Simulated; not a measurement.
# SiO2 (P3_121): the host for defect calculations, part 2 of 2

Aim: the runs on the perfect crystal SiO2 (P3_121) that a defect calculation needs first.

Plane-wave PAW DFT, PBEsol; relaxation of the defect-free supercell in its symmetry; PAW set soft_1 (the session's first sound run).

So far: The starting structure; Defect free supercell relaxed in its symmetry.

**3. Defect free supercell relaxed from displaced atoms**

This step: plane-wave PAW DFT, PBEsol; relaxation of the defect-free supercell from random displacements, a test of the host's stability; PAW set soft_1.

File pristine.rattled/input.yaml:

```yaml
crystal:
  lattice:
    - [-2.4742015218, 4.2854427439, 5.4413215853]
    - [4.9484030435, 0.0, 5.4413215853]
    - [4.9484030435, 8.5708854877, 0.0]
  atoms:
    - { symbol: Si, position: [0.0, 0.0, 0.2648580207] }
    - { symbol: Si, position: [0.5, 0.5, 0.0148580206] }
    - { symbol: Si, position: [0.0684753127, 0.598191354, 0.200904323] }
    - { symbol: Si, position: [0.5684753127, 0.098191354, 0.450904323] }
    - { symbol: Si, position: [0.4315246873, 0.901808646, 0.2842376564] }
    - { symbol: Si, position: [0.9315246873, 0.401808646, 0.0342376564] }
    - { symbol: O, position: [0.4653950339, 0.3199925218, 0.4735454913] }
    - { symbol: O, position: [0.9653950339, 0.8199925218, 0.2235454913] }
    - { symbol: O, position: [0.1929021967, 0.9258186923, 0.3308476456] }
    - { symbol: O, position: [0.6929021967, 0.4258186923, 0.0808476456] }
    - { symbol: O, position: [0.0197841029, 0.4322701194, 0.3565661963] }
    - { symbol: O, position: [0.5197841029, 0.9322701194, 0.1065661964] }
    - { symbol: O, position: [0.0346049661, 0.1800074782, 0.1162392691] }
    - { symbol: O, position: [0.5346049661, 0.6800074782, 0.3662392691] }
    - { symbol: O, position: [0.4802158971, 0.0677298806, 0.3325933075] }
    - { symbol: O, position: [0.9802158971, 0.5677298806, 0.0825933075] }
    - { symbol: O, position: [0.3070978033, 0.5741813077, 0.1402080901] }
    - { symbol: O, position: [0.8070978033, 0.0741813077, 0.3902080901] }
    - { symbol: Si, position: [0.0, 0.0, 0.7648580206] }
    - { symbol: Si, position: [0.5, 0.5, 0.5148580206] }
    - { symbol: Si, position: [0.0684753127, 0.598191354, 0.700904323] }
    - { symbol: Si, position: [0.5684753127, 0.098191354, 0.950904323] }
    - { symbol: Si, position: [0.4315246873, 0.901808646, 0.7842376564] }
    - { symbol: Si, position: [0.9315246873, 0.401808646, 0.5342376564] }
    - { symbol: O, position: [0.4653950339, 0.3199925218, 0.9735454913] }
    - { symbol: O, position: [0.9653950339, 0.8199925218, 0.7235454913] }
    - { symbol: O, position: [0.1929021967, 0.9258186923, 0.8308476456] }
    - { symbol: O, position: [0.6929021967, 0.4258186923, 0.5808476456] }
    - { symbol: O, position: [0.0197841029, 0.4322701194, 0.8565661964] }
    - { symbol: O, position: [0.5197841029, 0.9322701194, 0.6065661964] }
    - { symbol: O, position: [0.0346049661, 0.1800074782, 0.6162392691] }
    - { symbol: O, position: [0.5346049661, 0.6800074782, 0.8662392691] }
    - { symbol: O, position: [0.4802158971, 0.0677298806, 0.8325933075] }
    - { symbol: O, position: [0.9802158971, 0.5677298806, 0.5825933075] }
    - { symbol: O, position: [0.3070978033, 0.5741813077, 0.6402080901] }
    - { symbol: O, position: [0.8070978033, 0.0741813077, 0.8902080901] }
basis:
  ecutwfc: 420
  xc_grid: 2
hamiltonian:
  xc: pbesol
  pseudopotentials: { kind: paw, paw: { folder: soft_1 }, xc_functional: pbe }
kpoints:
  mp_grid: { grid: [1, 1, 1] }
scf:
  occupations: { method: fermi_dirac, width: 0.01 }
  max_iter: 100
  lower_state_search: "off"
output:
  forces: true
relax:
  f_tol: 0.015
  max_steps: 120
  random_displacement: { amplitude: 0.06, seed: 1828 }
checkpoint:
  write: "../pristine.rattled.run"
  compress: false
  write_wavefunctions: false
  write_every: 100000
```

Run with:

```console
$ dft run input.yaml --threads 8 --pin off --max-ram 18841MiB --backend cpu --events-out ev --progress --plain --runs-dir out
```

Numbers of over 12 decimals in the logs are rounded to 6 here.

Output:

```text
[...]
Crystal: 36 atoms, lattice volume = 461.557 Å³
Basis set: ecut = 420 eV, 8991 PW (Γ), exchange–correlation on 100×100×144 points (8 copies of the dense FFT grid, shifted against one another)
Bands: 132, of which v1, the nominal top of the filled ones, is band 96 counted from 1 (95 counted from 0)
Symmetry: 1 space group operations
k-points: 1
[...]
SCF iter   1: F=—  HF=-20974.916002 eV  |F-HF|=—  |Δ(HF+E_count)|=         —  Δρ=1.23e-1  dr2=6.37e1  ethr=3.10e-3  ⟨swp⟩=6.0  Hψ=590  notcnv=0  defer=12
[...]
SCF iter   9: F=-20957.050133 eV  HF=-20957.050133 eV  |F-HF|=6.32e-8  |Δ(HF+E_count)|=   1.44e-5  Δρ=1.45e-5  dr2=7.01e-7  ethr=2.93e-9  ⟨swp⟩=5.0  Hψ=491  notcnv=0
SCF 1 converged in 9 iterations: F = -20957.050133 eV  dr2 = 7.01e-7
[...]
relax step   1: F+E_penalty+E_count = -20957.05013261 eV  Δ(F+E_penalty+E_count) = +0.000e0 eV  max|allowed force component| = 4.730e0 eV/Å  Δτ_max = 0.0000 Å  (9 SCF iters, dr2 threshold 5.63e-6 eV, accepted)
[...]
relax step   2: F+E_penalty+E_count = -20958.36345438 eV  Δ(F+E_penalty+E_count) = -1.313e0 eV  max|allowed force component| = 2.632e0 eV/Å  Δτ_max = 0.0512 Å  (6 SCF iters, dr2 threshold 1.00e-4 eV, accepted)
relax step   3: F+E_penalty+E_count = -20959.33427514 eV  Δ(F+E_penalty+E_count) = -9.708e-1 eV  max|allowed force component| = 7.136e-2 eV/Å  Δτ_max = 0.0744 Å  (6 SCF iters, dr2 threshold 1.00e-4 eV, accepted)
relax step   4: F+E_penalty+E_count = -20959.19725766 eV  Δ(F+E_penalty+E_count) = +1.370e-1 eV  max|allowed force component| = 3.850e-1 eV/Å  Δτ_max = 0.1245 Å  (8 SCF iters, dr2 threshold 3.18e-7 eV, rejected (line search))
relax step   5: F+E_penalty+E_count = -20959.33746041 eV  Δ(F+E_penalty+E_count) = -3.185e-3 eV  max|allowed force component| = 4.282e-2 eV/Å  Δτ_max = 0.0200 Å  (9 SCF iters, accepted)
relax step   6: F+E_penalty+E_count = -20959.33803964 eV  Δ(F+E_penalty+E_count) = -5.792e-4 eV  max|allowed force component| = 1.909e-2 eV/Å  Δτ_max = 0.0303 Å  (7 SCF iters, accepted)
relax step   7: F+E_penalty+E_count = -20959.33813030 eV  Δ(F+E_penalty+E_count) = -9.066e-5 eV  max|allowed force component| = 1.732e-2 eV/Å  Δτ_max = 0.0127 Å  (6 SCF iters, accepted)
SCF iter   1: F=—  HF=-20959.337821 eV  |F-HF|=—  |Δ(HF+E_count)|=         —  Δρ=3.80e-4  dr2=4.64e-4  ethr=2.26e-6  ⟨swp⟩=3.0  Hψ=263  notcnv=0  defer=32
[...]
SCF iter   6: F=-20959.338283 eV  HF=-20959.338283 eV  |F-HF|=1.69e-9  |Δ(HF+E_count)|=   7.57e-9  Δρ=2.15e-6  dr2=1.80e-8  ethr=5.21e-11  ⟨swp⟩=4.0  Hψ=400  notcnv=0
SCF 8 converged in 6 iterations: F = -20959.338283 eV  dr2 = 1.80e-8
relax step   8: F+E_penalty+E_count = -20959.33828260 eV  Δ(F+E_penalty+E_count) = -1.523e-4 eV  max|allowed force component| = 1.178e-2 eV/Å  Δτ_max = 0.0047 Å  (6 SCF iters, accepted)
SCF converged after 6 iterations
Free energy (F): -20959.338283 eV
[...]
Internal energy: -20959.338283 eV  (E = F + TS)
E sigma→0 (E₀):  -20959.338283 eV
Fermi energy:    5.038574 eV
[...]
--- Forces (eV/Å), atoms counted from 1 ---
  atom   1  Si    -0.00238864    -0.00256805    -0.00270326
  atom   2  Si     0.00687725    -0.00194565    -0.00251414
  atom   3  Si    -0.00236371     0.00323330     0.00551850
  atom   4  Si     0.00169091    -0.00448850     0.00255400
  atom   5  Si     0.00202053     0.00596805     0.00173453
  atom   6  Si    -0.00494283     0.00254427    -0.00018534
  atom   7  O     -0.00681213     0.00063534    -0.00234033
  atom   8  O      0.01178071    -0.00052914     0.00710108
  atom   9  O     -0.00493162     0.00394848     0.00266674
  atom  10  O      0.00199217    -0.00034165     0.00010566
  atom  11  O     -0.00073379     0.00525990    -0.00240241
  atom  12  O     -0.00135851    -0.00455227     0.00225124
  atom  13  O      0.00060752    -0.00263599     0.00167726
  atom  14  O      0.00146520    -0.00137498     0.00339398
  atom  15  O     -0.00061897    -0.00385945    -0.00591232
  atom  16  O     -0.00019071    -0.00192087    -0.00132309
  atom  17  O     -0.00366760    -0.00067028     0.00188211
  atom  18  O      0.00162197    -0.00200976    -0.00238277
  atom  19  Si    -0.00243354     0.00026100    -0.00136259
  atom  20  Si     0.00541735    -0.00163008    -0.00423195
  atom  21  Si    -0.00244833     0.00064380     0.00665424
  atom  22  Si     0.00467932    -0.00164898    -0.00299912
  atom  23  Si     0.00376555     0.00039678     0.00002203
  atom  24  Si    -0.00462794     0.00137139     0.00500911
  atom  25  O     -0.00275573    -0.00141687    -0.00240956
  atom  26  O      0.00360558    -0.00013510     0.00083551
  atom  27  O     -0.00144857     0.00059690     0.00102443
  atom  28  O      0.00572949    -0.00291322    -0.00376685
  atom  29  O     -0.00218332    -0.00096891     0.00092258
  atom  30  O      0.00031364     0.00185849    -0.00058963
  atom  31  O     -0.00113525     0.00065044    -0.00120685
  atom  32  O     -0.00209271     0.00506891    -0.00441996
  atom  33  O     -0.00144468     0.00131468    -0.00244641
  atom  34  O     -0.00203402     0.00169555     0.00076846
  atom  35  O      0.00306768    -0.00099852    -0.00430559
  atom  36  O     -0.00406023     0.00115510     0.00338924
  max |Σ_I F_I| component: 3.80e-5 eV/Å
--- Relaxed structure (8 steps of the walk, 7 accepted, 0 SCFs on fresh bases) ---
  F+E_penalty+E_count = -20959.33828260 eV   max|allowed force component| = 1.178e-2 eV/Å
  atoms:
    - { symbol: Si, position: [0.000242, -0.000740, 0.265418] }
    - { symbol: Si, position: [0.500223, 0.499268, 0.015352] }
    - { symbol: Si, position: [0.069429, 0.597328, 0.201768] }
    - { symbol: Si, position: [0.569598, 0.097226, 0.451774] }
    - { symbol: Si, position: [0.432548, 0.900836, 0.284697] }
    - { symbol: Si, position: [0.932402, 0.400939, 0.034790] }
    - { symbol: O, position: [0.464908, 0.317835, 0.476272] }
    - { symbol: O, position: [0.965048, 0.817893, 0.226333] }
    - { symbol: O, position: [0.194264, 0.924721, 0.329842] }
    - { symbol: O, position: [0.694190, 0.424541, 0.079861] }
    - { symbol: O, position: [0.022739, 0.430946, 0.357386] }
    - { symbol: O, position: [0.522815, 0.930868, 0.107318] }
    - { symbol: O, position: [0.034258, 0.178357, 0.116251] }
    - { symbol: O, position: [0.534300, 0.678170, 0.366103] }
    - { symbol: O, position: [0.480991, 0.066317, 0.333810] }
    - { symbol: O, position: [0.980474, 0.566592, 0.083935] }
    - { symbol: O, position: [0.307827, 0.575573, 0.140382] }
    - { symbol: O, position: [0.807998, 0.075568, 0.390527] }
    - { symbol: Si, position: [0.000233, -0.000700, 0.765364] }
    - { symbol: Si, position: [0.500211, 0.499149, 0.515309] }
    - { symbol: Si, position: [0.069404, 0.597331, 0.701760] }
    - { symbol: Si, position: [0.569497, 0.097351, 0.951717] }
    - { symbol: Si, position: [0.432486, 0.900942, 0.784730] }
    - { symbol: Si, position: [0.932380, 0.400930, 0.534768] }
    - { symbol: O, position: [0.465008, 0.317956, 0.976255] }
    - { symbol: O, position: [0.965068, 0.817963, 0.726250] }
    - { symbol: O, position: [0.194233, 0.924638, 0.829845] }
    - { symbol: O, position: [0.694205, 0.424419, 0.579796] }
    - { symbol: O, position: [0.022762, 0.430957, 0.857414] }
    - { symbol: O, position: [0.522826, 0.930807, 0.607365] }
    - { symbol: O, position: [0.034349, 0.178411, 0.616218] }
    - { symbol: O, position: [0.534351, 0.678400, 0.866203] }
    - { symbol: O, position: [0.480616, 0.066641, 0.833809] }
    - { symbol: O, position: [0.980267, 0.566637, 0.583991] }
    - { symbol: O, position: [0.307828, 0.575543, 0.640297] }
    - { symbol: O, position: [0.807868, 0.075624, 0.890393] }
```

Run time: 5.2 s. Hardware: 8 threads of Arm Neoverse V2, shared host; peak memory 0.53 GiB.

The steps of the relaxation:

| step | energy less that of the first step (eV) | largest force component (eV/Å) |
| --- | --- | --- |
| 1 | 0.0000 | 4.7304 |
| 2 | -1.3133 | 2.6323 |
| 3 | -2.2841 | 0.0714 |
| 4 | -2.1471 | 0.3850 |
| 5 | -2.2873 | 0.0428 |
| 6 | -2.2879 | 0.0191 |
| 7 | -2.2880 | 0.0173 |
| 8 | -2.2882 | 0.0118 |

Relaxation step 4 was tried and not accepted.

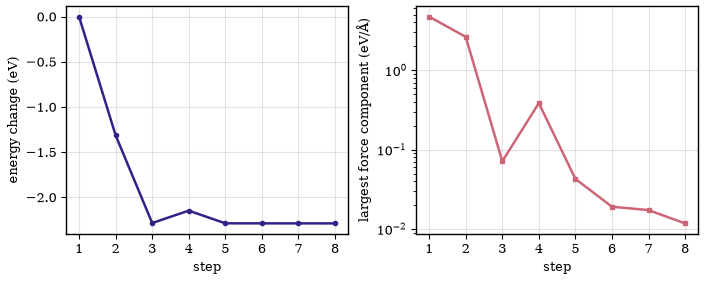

Energy and largest force along the relaxation.

The atoms that moved most (Å, from the sites as typed, ahead of the random displacement, the mean shift of all atoms taken out):

| atom | dx | dy | dz | length |
| --- | --- | --- | --- | --- |
| O8 | 0.008 | 0.014 | -0.012 | 0.020 |
| O7 | 0.008 | 0.012 | -0.013 | 0.020 |
| O25 | 0.008 | 0.013 | -0.012 | 0.019 |
| O26 | 0.008 | 0.013 | -0.012 | 0.019 |
| O28 | -0.012 | -0.012 | 0.001 | 0.017 |
| O18 | 0.010 | -0.002 | 0.013 | 0.017 |
| O36 | 0.010 | -0.004 | 0.013 | 0.017 |
| O14 | -0.006 | -0.011 | -0.011 | 0.016 |

Final coordinates:

```xyz
36
Lattice="-2.4742 4.2854 5.4413 4.9484 0.0000 5.4413 4.9484 8.5709 0.0000" Properties=species:S:1:pos:R:3 pbc="T T T"
Si    1.3091    2.2759   -0.0027
Si    1.3089    2.2753    5.4386
Si    3.7825    2.0269    3.6280
Si    1.3074    6.3131    3.6284
Si    4.7963    4.2938    7.2554
Si   -0.1508    4.2939    7.2551
O     2.7793    6.0744    4.2592
O     2.7795    6.0755    9.7016
O     5.7274    3.6595    6.0888
O     0.7784    3.6594    6.0874
O     3.8447    3.1606    2.4686
O     3.8438    3.1603    7.9100
O     1.3731    1.1432    1.1569
O     3.8455    5.4275    6.5974
O     0.7899    4.9223    2.9781
O     0.7932    4.9212    8.4181
O     2.7812    2.5224    4.8069
O     0.3073    6.8098    4.8078
Si    3.7833    6.5608   -0.0025
Si    3.7823    6.5603    5.4378
Si    6.2567    6.3121    3.6279
Si    3.7822   10.5976    3.6285
Si    7.2713    8.5792    7.2556
Si    2.3233    8.5791    7.2550
O     5.2538   10.3601    4.2604
O     5.2536   10.3603    9.7020
O     8.2013    7.9449    6.0881
O     3.2517    7.9443    6.0868
O     6.3191    7.4463    2.4688
O     6.3179    7.4462    7.9097
O     3.8472    5.4287    1.1577
O     6.3212    9.7141    6.5990
O     3.2666    9.2061    2.9778
O     3.2684    9.2062    8.4172
O     5.2548    6.8071    4.8067
O     2.7814   11.0935    4.8074
```

The relaxation ends 64 meV an atom lower than the displaced start, with a largest force component of 0.012 eV/Å.

**4. Host on a dense mesh**

This step: plane-wave PAW DFT, PBEsol; single point of the defect-free host, a test of the k-point sampling; PAW set soft_1.

System of this step: SiO2 (P3_121). Symmetry: P3_121, No. 152, trigonal system. The conventional cell has a = 4.948 Å, b = 4.948 Å, c = 5.441 Å, α = 90.00°, β = 90.00°, γ = 120.00°. Si has 4 O at 1.62 Å nearest. O has 2 Si at 1.62 Å nearest. Farther neighbours and most contacts between anions are not listed.

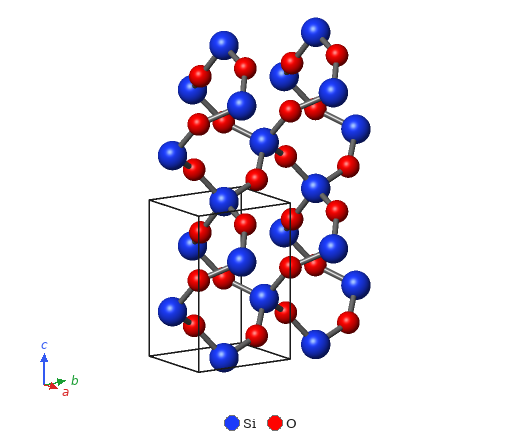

The cell of this step (silicon blue, oxygen red). 1×2×2 cells are drawn. Some periodic images of atoms are drawn too.

File dense/input.yaml:

```yaml
crystal:
  lattice:
    - [4.9484030435, 0.0, 0.0]
    - [-2.4742015218, 4.2854427439, 0.0]
    - [0.0, 0.0, 5.4413215853]
  atoms:
    - { symbol: Si, position: [0.5297160413, 0.5297160413, 0.0] }
    - { symbol: Si, position: [0.0, 0.4702839587, 0.6666666667] }
    - { symbol: Si, position: [0.4702839587, 0.0, 0.3333333333] }
    - { symbol: O, position: [0.2670835044, 0.4124860165, 0.7853875556] }
    - { symbol: O, position: [0.5875139835, 0.8545974879, 0.118720889] }
    - { symbol: O, position: [0.1454025121, 0.7329164956, 0.4520542223] }
    - { symbol: O, position: [0.4124860165, 0.2670835044, 0.2146124444] }
    - { symbol: O, position: [0.7329164956, 0.1454025121, 0.5479457777] }
    - { symbol: O, position: [0.8545974879, 0.5875139835, 0.881279111] }
basis:
  ecutwfc: 420
  xc_grid: 2
hamiltonian:
  xc: pbesol
  pseudopotentials: { kind: paw, paw: { folder: soft_1 }, xc_functional: pbe }
kpoints:
  mp_grid: { grid: [7, 7, 5] }
scf:
  occupations: { method: fermi_dirac, width: 0.01 }
  max_iter: 100
  lower_state_search: "off"
checkpoint:
  write: "../dense.run"
  compress: false
  write_wavefunctions: false
  write_every: 100000
```

Output:

```text
[...]
Crystal: 9 atoms, lattice volume = 115.389 Å³
Basis set: ecut = 420 eV, 2221 PW (Γ), exchange–correlation on 72×72×80 points (8 copies of the dense FFT grid, shifted against one another)
Bands: 33, of which v1, the nominal top of the filled ones, is band 24 counted from 1 (23 counted from 0)
Symmetry: 6 space group operations
[...]
k-points: 32 of 245 (time reversal used)
[...]
SCF iter   1: F=—  HF=-5244.196284 eV  |F-HF|=—  |Δ(HF+E_count)|=         —  Δρ=1.22e-1  dr2=1.55e1  ethr=3.10e-3  ⟨swp⟩=7.0  Hψ=5513  notcnv=0
[...]
SCF iter   5: F=—  HF=-5239.876697 eV  |F-HF|=—  |Δ(HF+E_count)|=   4.70e-3  Δρ=3.56e-4  dr2=1.91e-4  ethr=5.24e-6  ⟨swp⟩=3.3  Hψ=2062  notcnv=0  defer=45
automatic band count: iteration 5 solves 32 bands in place of 33: the levels show a gap, and the empty bands left out lie too high to hold charge; the band table lists the bands solved (type scf.n_extra_bands for more)
SCF iter   6: F=—  HF=-5239.876978 eV  |F-HF|=—  |Δ(HF+E_count)|=   2.80e-4  Δρ=8.96e-5  dr2=1.41e-5  ethr=3.97e-7  ⟨swp⟩=2.2  Hψ=1818  notcnv=0  defer=45
[...]
SCF iter   8: F=-5239.876986 eV  HF=-5239.876986 eV  |F-HF|=1.34e-8  |Δ(HF+E_count)|=   7.15e-7  Δρ=3.06e-6  dr2=1.18e-8  ethr=2.08e-10  ⟨swp⟩=3.0  Hψ=2488  notcnv=0
SCF 1 converged in 8 iterations: F = -5239.876986 eV  dr2 = 1.18e-8
[...]
SCF converged after 8 iterations
Free energy (F): -5239.876986 eV
[...]
Internal energy: -5239.876986 eV  (E = F + TS)
E sigma→0 (E₀):  -5239.876986 eV
Fermi energy:    5.114849 eV
[...]
```

Elapsed: 1.3 s, on 8 threads; peak memory 0.47 GiB; 9 s of CPU time.

Reading the cycles: dr2 is the Hartree energy of the density residual (eV), the measure of convergence; HF is the Harris–Foulkes estimate of the energy, which meets the free energy F at convergence.

**5. Defect free supercell at the zone centre**

System of this step: SiO2 (P3_121). It takes space group P3_121 (No. 152, trigonal). Conventional cell: a = 4.948 Å, b = 4.948 Å, c = 5.441 Å, α = 90.00°, β = 90.00°, γ = 120.00°. Nearest to Si lie 4 O at 1.62 Å. Nearest to O lie 2 Si at 1.62 Å. O has 2 Si at 1.62 Å nearest. O has 2 Si at 1.62 Å nearest. Farther neighbours and most contacts between anions are not listed.

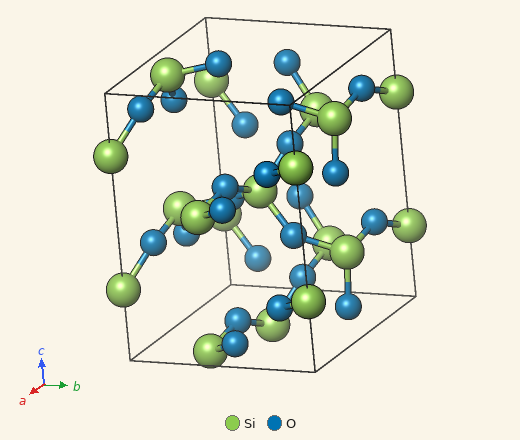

The cell of this step (silicon green, oxygen blue). Some periodic images of atoms are drawn too.

pristine.sampling_gamma/input.yaml, as its differences from pristine.rattled/input.yaml of step 3:

```diff
@@ -54,10 +54,4 @@
   lower_state_search: "off"
-output:
-  forces: true
-relax:
-  f_tol: 0.015
-  max_steps: 120
-  random_displacement: { amplitude: 0.06, seed: 1828 }
 checkpoint:
-  write: "../pristine.rattled.run"
+  write: "../pristine.sampling_gamma.run"
   compress: false
```

Output:

```text
[...]
Crystal: 36 atoms, lattice volume = 461.557 Å³
Basis set: ecut = 420 eV, 8991 PW (Γ), exchange–correlation on 100×100×144 points (8 copies of the dense FFT grid, shifted against one another)
Bands: 132, of which v1, the nominal top of the filled ones, is band 96 counted from 1 (95 counted from 0)
Symmetry: 4 space group operations
[...]
k-points: 1
[...]
SCF iter   1: F=—  HF=-20976.660508 eV  |F-HF|=—  |Δ(HF+E_count)|=         —  Δρ=1.22e-1  dr2=6.22e1  ethr=3.10e-3  ⟨swp⟩=6.0  Hψ=591  notcnv=0  defer=8
[...]
SCF iter  10: F=-20959.332272 eV  HF=-20959.332272 eV  |F-HF|=6.26e-10  |Δ(HF+E_count)|=   4.36e-8  Δρ=1.80e-6  dr2=1.18e-8  ethr=5.21e-11  ⟨swp⟩=3.0  Hψ=283  notcnv=0
SCF 1 converged in 10 iterations: F = -20959.332272 eV  dr2 = 1.18e-8
[...]
SCF converged after 10 iterations
Free energy (F): -20959.332272 eV
[...]
Internal energy: -20959.332272 eV  (E = F + TS)
E sigma→0 (E₀):  -20959.332272 eV
Fermi energy:    5.038533 eV
[...]
```

It took 0.82 s on 8 threads; peak memory 0.51 GiB.

**6. What came out**

```yaml
supercell_relaxed_in_its_symmetry_less_the_displaced_and_relaxed_one: 0.000 eV
energy_an_atom_at_the_zone_centre_alone_less_that_on_the_dense_mesh: 0.005 eV
```

**Reading.** Step 2: First to last step the energy falls by 0.006 eV; the largest move, 0.019 Å, is that of O26 and 3 other atoms alike. Step 3: The energy fell by 2.288 eV from the randomly displaced start; against the sites as typed, O8 ends farthest off, by 0.02 Å, once the mean shift is taken out. The displaced cell ends within 0.01 eV of the symmetric one relaxed in its symmetry, so no lower structure shows in this supercell. All at zero temperature.

[Logs are printed without paths, hosts, clocks, repeated set-up lines and the standing remarks that a program may print on its own settings, such as how far it seeks lower states.]

[Hosts, paths, dates, database ids (printed as entryN), source tags and the programs' standing remarks are cut or masked in the printed files.]

[Runs of the host that timed out are not shown.]

[For some hosts the program warned that the k-mesh of the response run may be too coarse for force constants and the static dielectric constant; such warnings are not always shown.]
